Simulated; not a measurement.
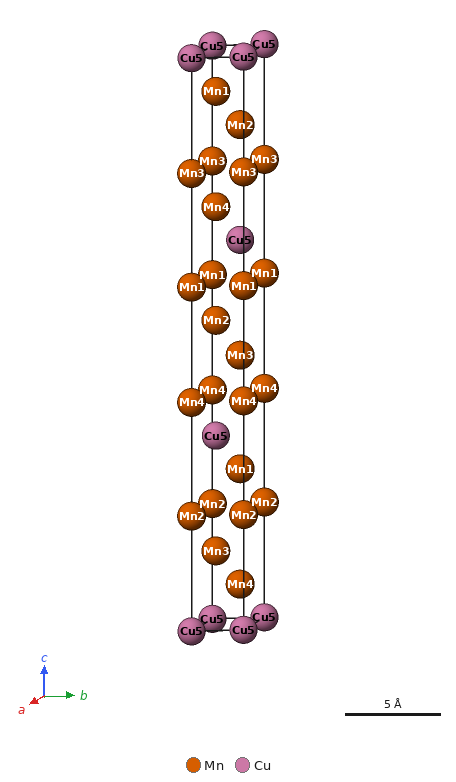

**Figure 1.** The structure as given in the input (spheres-only view of the cell 3 times as large as that of the calculation, set on its symmetry axes, seen slightly off an axis; atoms are numbered from 1 in the order of the input). An atom can appear more than once, as a periodic image.

# Mn₄Cu: geometry relaxation (part 1 of 3)

The run: geometry relaxation of Mn₄Cu (R-3m, 5 atoms in the cell). Method and program: DFT r2SCAN, scalar-relativistic, plane waves, PAW, spin-polarised.

The structure derives from a Materials Project entry. Figures and captions count atoms from 1; the log counts them from 0 in places.

The input:
```yaml
crystal:
  lattice:
    - [1.3896309497, 0.8023038029, 10.50512118]
    - [-1.3896309497, 0.8023038029, 10.50512118]
    - [0.0, -1.6046076058, 10.50512118]
  atoms:
    - { symbol: Mn, position: [0.6005895642, 0.6005895642, 0.6005895642], spin: -2.59 }
    - { symbol: Mn, position: [0.2011301969, 0.2011301969, 0.2011301969], spin: 2.63 }
    - { symbol: Mn, position: [0.7988698031, 0.7988698031, 0.7988698031], spin: 2.63 }
    - { symbol: Mn, position: [0.3994104358, 0.3994104358, 0.3994104358], spin: -2.59 }
    - { symbol: Cu, position: [0.0, 0.0, 0.0] }
basis:
  ecutwfc: 500
kpoints:
  mp_grid: { grid: [12, 12, 12] }
hamiltonian:
  xc: r2scan
scf:
  occupations: { method: gaussian, width: 0.1 }
output:
  forces: true
  stress: true
  eigenvalues: true
  populations: true
  write_density: true
  write_potential: true
  elf: true
  volumetric_format: npy
magnetization:
  spin_polarized: true
relax:
  adjacent_minimum: "off"
  f_tol: 0.005
  max_steps: 80
  cell: { stress_tol: 0.05 }
```

Run on 2 threads of Intel Xeon (Granite Rapids), 32 GiB of memory available, shared host.

Launch command:
```bash
dft run input.yaml --threads 2 --pin off --max-ram 5120MiB --backend cpu --events-out ev --progress --plain --runs-dir out
```

What the program printed:
```
basis.fft_grid_basis auto: the FFT boxes are laid along the combinations [[1, -1, 0], [0, 1, 0], [0, -1, 1]] of the cell's own vectors, 2.779, 10.627 and 2.779 Å long. The dense box has 24×80×24 points. Along the cell's own vectors, as sized, it would have 80×80×80, 11.11 times as many. Of the 12 symmetry operations that the crystal satisfies within crystal.symmetry.tolerance (time reversal apart; of a slab, those that keep its plane) the dense box along the cell's own vectors carries 12, and the one as laid loses 8 of those. basis.fft_grid_basis: typed keeps the cell's own vectors: state it where this run's energies or levels are differenced outside the engine with another run's, or held beside a run that keeps those vectors. Those combinations have planes normal to reciprocal vector 3, as the cell's own vectors have. Each planar average written beside output.write_density, output.write_potential has a row for each plane of the box: 24. The volumetric files lie along those combinations, not along the cell's own vectors: a cube or XSF file states them, and fields.json those of NumPy files.
Engine: dft, x86_64-unknown-linux-gnu
Pseudopotentials: kind: paw
Pseudopotential: Mn, paw, valence charge 15, recommended cutoff 500 eV (meta_gga), Mn.paw
Pseudopotential: Cu, paw, valence charge 19, recommended cutoff 500 eV (meta_gga), Cu.paw
Functional definition: r2SCAN
  parameter k0 = 0.174
  parameter k1 = 0.065
  parameter a1 = 4.9479
  exchange = r2scan_x(k0 = k0, k1 = k1, a1 = a1)
  correlation = r2scan_c
Crystal: 5 atoms, lattice volume = 70.273 Å³
Basis set: ecut = 500 eV, 1743 PW (Γ), FFT grids on a1−a2, a2, −a2+a3, exchange–correlation on 96×320×96 points (64 copies of the dense FFT grid, shifted against one another)
Bands: 54, of which v1, the nominal top of the filled ones, is band 40 counted from 1 (39 counted from 0)
Symmetry: 12 space group operations
Space group: R-3m (ITA 166), of the structure as read, at distance tolerance 4.1e-5 Å
Magnetic group: BNS 166.97 (UNI 1327), of the structure as read, at distance tolerance 4.1e-5 Å
k-points: 189 of 1728
Non-local potential: Mn, projectors of the file, l = 0: 3, l = 1: 2, l = 2: 3, l = 3: 1
Non-local potential: Cu, projectors of the file, l = 0: 3, l = 1: 2, l = 2: 3, l = 3: 1
PAW form: soft (Blöchl's): semilocal exchange-correlation on the pseudo side does not see the compensation charge
PAW frozen core: Mn, regenerated for the run's functional (the file was generated under x = pbe(κ = 0.804, μ = 0.2195149727645171), c = pbe(β = 0.06672455060314922))
PAW frozen core: Cu, regenerated for the run's functional (the file was generated under x = pbe(κ = 0.804, μ = 0.2195149727645171), c = pbe(β = 0.06672455060314922))
PAW one-centre angular grid: Mn, 590 points (default); XC on 160 Gauss nodes
PAW one-centre angular grid: Cu, 590 points (default); XC on 160 Gauss nodes
Initial density: superposition of atomic densities (chi_scale 0.1, normalization cell)
Starting moments: Σ|m| = 10.44 μB on 4 of 5 sites
Initial wavefunctions: pseudopotential atomic-orbital guess
Functional: x = r2scan, c = r2scan; τ floored in thin density (d = 2e-4 eV/Å³)
SCF iter   1: F=—  HF=-22246.209457 eV  |F-HF|=—  |Δ(HF+E_count)|=         —  Δρ=1.76e-1 (↑1.76e-1 ↓1.47e-1)  dr2=9.95e1  dr2_τ=8.27e-2  dr2_m=6.68e-1  M=-0.170 μB ∫|m|=11.131 μB  β_m=0.30  ethr=3.10e-3  ⟨swp⟩=4.7  Hψ=66015  notcnv=0  defer=29
Mixer restart at iter 1: flushing history
preconditioner: auto → Kerker (q_TF=auto, 2.782 Å⁻¹)  [metal: Δε(μ)=0.001 eV  Ē_g=6.081 eV  σ=0.100 eV  W_gap=0.01  n_scr=26 (ndim 8)  ℏωp=27.7 eV  f_vac=0.000  D(μ)=8.17/eV (n_scr^D=104)]
spin=Collinear: Kerker preconditioning applied to the charge; magnetization (m = ρ↑ − ρ↓) channel mixes plain (no charge-response kernel on spin).
SCF iter   2: F=—  HF=-22247.411487 eV  |F-HF|=—  |Δ(HF+E_count)|=    1.20e0  Δρ=8.65e-2 (↑8.65e-2 ↓8.14e-2)  dr2=8.60e0  dr2_τ=6.11e-2  dr2_m=6.72e-1  M=-0.024 μB ∫|m|=11.627 μB  β_m=0.30  ethr=3.10e-3  ⟨swp⟩=3.0  Hψ=52621  notcnv=0  defer=1705  κ⁻¹=1.0e0(r=1)
SCF iter   3: F=—  HF=-22244.467330 eV  |F-HF|=—  |Δ(HF+E_count)|=    2.94e0  Δρ=4.08e-2 (↑4.08e-2 ↓3.97e-2)  dr2=1.99e0  dr2_τ=2.22e-2  dr2_m=9.63e-1  M=-0.329 μB ∫|m|=12.257 μB  β_m=0.30  ethr=3.10e-3  ⟨swp⟩=2.8  Hψ=44851  notcnv=0  defer=1838  κ⁻¹=4.8e-3(r=2)
SCF iter   4: F=—  HF=-22245.276429 eV  |F-HF|=—  |Δ(HF+E_count)|=   8.09e-1  Δρ=4.80e-2 (↑4.80e-2 ↓4.00e-2)  dr2=4.45e0  dr2_τ=1.58e-2  dr2_m=9.06e-1  M=-0.457 μB ∫|m|=12.990 μB  β_m=0.30  ethr=2.52e-3  ⟨swp⟩=2.0  Hψ=31149  notcnv=0  defer=1818  κ⁻¹=5.4e-4(r=3)
SCF iter   5: F=—  HF=-22245.561589 eV  |F-HF|=—  |Δ(HF+E_count)|=   2.85e-1  Δρ=3.65e-2 (↑3.65e-2 ↓3.52e-2)  dr2=1.99e0  dr2_τ=1.22e-2  dr2_m=7.27e-1  M=-0.468 μB ∫|m|=13.273 μB  β_m=1.00  ethr=2.52e-3  ⟨swp⟩=2.0  Hψ=23865  notcnv=0  defer=1821  κ⁻¹=1.6e-4(r=4)
SCF iter   6: F=—  HF=-22246.319088 eV  |F-HF|=—  |Δ(HF+E_count)|=   7.57e-1  Δρ=1.43e-2 (↑5.00e-3 ↓1.43e-2)  dr2=1.17e-1  dr2_τ=9.31e-4  dr2_m=4.44e-2  M=-0.656 μB ∫|m|=14.730 μB  β_m=1.00  ethr=2.51e-3  ⟨swp⟩=3.1  Hψ=36921  notcnv=0  defer=1861  κ⁻¹=7.2e-5(r=5)
SCF iter   7: F=—  HF=-22246.514459 eV  |F-HF|=—  |Δ(HF+E_count)|=         —  Δρ=9.51e-3 (↑7.73e-3 ↓9.51e-3)  dr2=1.11e-1  dr2_τ=1.05e-3  dr2_m=2.70e-2  M=-0.724 μB ∫|m|=15.145 μB  β_m=1.00  ethr=1.48e-4  ⟨swp⟩=2.0  Hψ=35483  notcnv=0  defer=1874
Mixer restart at iter 7: flushing history
SCF iter   8: F=—  HF=-22246.532372 eV  |F-HF|=—  |Δ(HF+E_count)|=   1.79e-2  Δρ=3.96e-3 (↑3.96e-3 ↓3.85e-3)  dr2=6.37e-2  dr2_τ=3.01e-4  dr2_m=7.71e-4  M=-0.747 μB ∫|m|=15.201 μB  β_m=1.00  ethr=1.41e-4  ⟨swp⟩=2.0  Hψ=23770  notcnv=0  defer=1892  κ⁻¹=1.0e0(r=1)
SCF iter   9: F=—  HF=-22246.568926 eV  |F-HF|=—  |Δ(HF+E_count)|=   3.66e-2  Δρ=2.44e-3 (↑2.44e-3 ↓2.28e-3)  dr2=3.11e-2  dr2_τ=7.86e-5  dr2_m=6.33e-5  M=-0.767 μB ∫|m|=15.230 μB  β_m=1.00  ethr=8.06e-5  ⟨swp⟩=2.2  Hψ=26603  notcnv=0  defer=1892  κ⁻¹=1.1e-1(r=2)
SCF iter  10: F=—  HF=-22246.598225 eV  |F-HF|=—  |Δ(HF+E_count)|=   2.93e-2  Δρ=2.46e-3 (↑2.46e-3 ↓2.05e-3)  dr2=9.82e-3  dr2_τ=4.11e-5  dr2_m=1.40e-4  M=-0.790 μB ∫|m|=15.241 μB  β_m=1.00  ethr=3.93e-5  ⟨swp⟩=2.0  Hψ=39491  notcnv=0  defer=2034  κ⁻¹=1.6e-2(r=3)
SCF iter  11: F=—  HF=-22246.597630 eV  |F-HF|=—  |Δ(HF+E_count)|=   5.95e-4  Δρ=1.12e-3 (↑9.93e-4 ↓1.12e-3)  dr2=4.71e-3  dr2_τ=1.81e-5  dr2_m=2.80e-5  M=-0.779 μB ∫|m|=15.230 μB  β_m=1.00  ethr=1.24e-5  ⟨swp⟩=1.4  Hψ=22893  notcnv=0  defer=2038  κ⁻¹=1.5e-2(r=4)
SCF iter  12: F=—  HF=-22246.598609 eV  |F-HF|=—  |Δ(HF+E_count)|=   9.79e-4  Δρ=6.71e-4 (↑6.71e-4 ↓5.47e-4)  dr2=6.93e-4  dr2_τ=3.82e-6  dr2_m=2.27e-5  M=-0.773 μB ∫|m|=15.230 μB  β_m=1.00  ethr=5.97e-6  ⟨swp⟩=2.0  Hψ=35413  notcnv=0  defer=2053  κ⁻¹=2.4e-3(r=5)
SCF iter  13: F=—  HF=-22246.598818 eV  |F-HF|=—  |Δ(HF+E_count)|=   2.09e-4  Δρ=2.91e-4 (↑2.91e-4 ↓2.86e-4)  dr2=2.24e-4  dr2_τ=1.71e-6  dr2_m=1.60e-6  M=-0.768 μB ∫|m|=15.233 μB  β_m=1.00  ethr=8.77e-7  ⟨swp⟩=2.1  Hψ=31014  notcnv=0  defer=2024  κ⁻¹=2.0e-4(r=6)
SCF iter  14: F=—  HF=-22246.598950 eV  |F-HF|=—  |Δ(HF+E_count)|=   1.32e-4  Δρ=2.12e-4 (↑2.12e-4 ↓1.91e-4)  dr2=1.76e-4  dr2_τ=7.55e-7  dr2_m=1.72e-6  M=-0.766 μB ∫|m|=15.234 μB  β_m=1.00  ethr=2.84e-7  ⟨swp⟩=2.0  Hψ=27271  notcnv=0  defer=2039  κ⁻¹=1.1e-4(r=7)
SCF iter  15: F=—  HF=-22246.598998 eV  |F-HF|=—  |Δ(HF+E_count)|=   4.88e-5  Δρ=2.58e-4 (↑2.58e-4 ↓1.50e-4)  dr2=1.76e-4  dr2_τ=2.91e-7  dr2_m=2.50e-6  M=-0.765 μB ∫|m|=15.233 μB  β_m=1.00  ethr=2.22e-7  ⟨swp⟩=2.0  Hψ=34681  notcnv=0  defer=2043  κ⁻¹=2.8e-5(r=8)
SCF iter  16: F=—  HF=-22246.598988 eV  |F-HF|=—  |Δ(HF+E_count)|=   1.03e-5  Δρ=9.39e-5 (↑9.39e-5 ↓6.23e-5)  dr2=1.43e-5  dr2_τ=1.59e-7  dr2_m=1.54e-6  M=-0.766 μB ∫|m|=15.232 μB  β_m=1.00  ethr=2.22e-7  ⟨swp⟩=1.5  Hψ=20718  notcnv=0  defer=2043  κ⁻¹=1.7e-5(r=8)
SCF iter  17: F=—  HF=-22246.598988 eV  |F-HF|=—  |Δ(HF+E_count)|=   1.95e-7  Δρ=3.69e-5 (↑3.69e-5 ↓3.67e-5)  dr2=2.16e-6  dr2_τ=1.79e-8  dr2_m=1.27e-7  M=-0.767 μB ∫|m|=15.234 μB  β_m=1.00  ethr=1.80e-8  ⟨swp⟩=2.0  Hψ=27832  notcnv=0  defer=2045  κ⁻¹=1.6e-5(r=8)
SCF iter  18: F=—  HF=-22246.598989 eV  |F-HF|=—  |Δ(HF+E_count)|=   9.88e-7  Δρ=2.94e-5 (↑2.94e-5 ↓2.62e-5)  dr2=1.28e-6  dr2_τ=6.40e-9  dr2_m=4.38e-8  M=-0.767 μB ∫|m|=15.234 μB  β_m=1.00  ethr=2.73e-9  ⟨swp⟩=2.0  Hψ=33988  notcnv=0  defer=2045  κ⁻¹=3.2e-5(r=8)
SCF iter  19: F=—  HF=-22246.598991 eV  |F-HF|=—  |Δ(HF+E_count)|=   1.39e-6  Δρ=9.13e-6 (↑9.13e-6 ↓7.37e-6)  dr2=2.88e-7  dr2_τ=1.27e-9  dr2_m=5.44e-9  M=-0.767 μB ∫|m|=15.234 μB  β_m=1.00  ethr=1.62e-9  ⟨swp⟩=2.0  Hψ=31737  notcnv=0  defer=2043  κ⁻¹=3.1e-6(r=8)
SCF iter  20: F=—  HF=-22246.598991 eV  |F-HF|=—  |Δ(HF+E_count)|=   1.31e-7  Δρ=8.68e-6 (↑8.68e-6 ↓7.04e-6)  dr2=8.64e-8  dr2_τ=6.31e-10  dr2_m=2.76e-9  M=-0.767 μB ∫|m|=15.234 μB  β_m=1.00  ethr=3.64e-10  ⟨swp⟩=2.0  Hψ=33088  notcnv=0  defer=2043  κ⁻¹=4.0e-5(r=8)
SCF iter  21: F=—  HF=-22246.598991 eV  |F-HF|=—  |Δ(HF+E_count)|=   2.16e-7  Δρ=8.14e-6 (↑8.14e-6 ↓5.87e-6)  dr2=9.89e-8  dr2_τ=3.30e-10  dr2_m=1.50e-9  M=-0.767 μB ∫|m|=15.234 μB  β_m=1.00  ethr=1.09e-10  ⟨swp⟩=2.0  Hψ=35284  notcnv=0  defer=2043  κ⁻¹=2.0e-5(r=8)
SCF iter  22: F=—  HF=-22246.598991 eV  |F-HF|=—  |Δ(HF+E_count)|=   1.13e-7  Δρ=2.36e-6 (↑2.19e-6 ↓2.36e-6)  dr2=1.30e-8  dr2_τ=1.16e-10  dr2_m=1.51e-10  M=-0.767 μB ∫|m|=15.234 μB  β_m=1.00  ethr=1.09e-10  ⟨swp⟩=2.0  Hψ=35281  notcnv=0  defer=2043  κ⁻¹=5.7e-6(r=8)
SCF iter  23: F=-22246.598991 eV  HF=-22246.598991 eV  |F-HF|=6.28e-8  |Δ(HF+E_count)|=   5.78e-9  Δρ=4.63e-6 (↑4.63e-6 ↓1.72e-6)  dr2=7.33e-8  dr2_τ=1.14e-10  dr2_m=1.61e-9  M=-0.767 μB ∫|m|=15.234 μB  ethr=1.65e-11  ⟨swp⟩=12.4  Hψ=128353  notcnv=0
SCF 1 converged in 23 iterations: F = -22246.598991 eV  dr2 = 7.33e-8
  greatest PAW one-centre occupation: 1.003 electrons in one spin orbital (limit 2), on the Mn atom at site 3 (counted from 0), in its partial waves of l = 1
relax step   1: F+E_penalty+E_count = -22246.59899089 eV  Δ(F+E_penalty+E_count) = +0.000e0 eV  max|allowed force component| = 2.481e-1 eV/Å  Δτ_max = 0.0000 Å  P = -1.243 GPa  Ω = 70.273 Å³  (23 SCF iters, dr2 threshold 1.00e-7 eV, accepted)
Crystal: 5 atoms, lattice volume = 69.556 Å³
Basis set: ecut = 500 eV, 1731 PW (Γ), FFT grids on a1−a2, a2, −a2+a3, exchange–correlation on 96×320×96 points (64 copies of the dense FFT grid, shifted against one another)
Initial density: handed on by an earlier stage of this run
Starting moments: Σ|m| = 10.44 μB on 4 of 5 sites; this step starts from the density that it was given
Initial wavefunctions: those handed on with the density
iter 1 solved again at ethr=1.88e-5 eV; its pass at ethr=3.10e-3 eV (dr2=1.49e-2 eV) is discarded
```
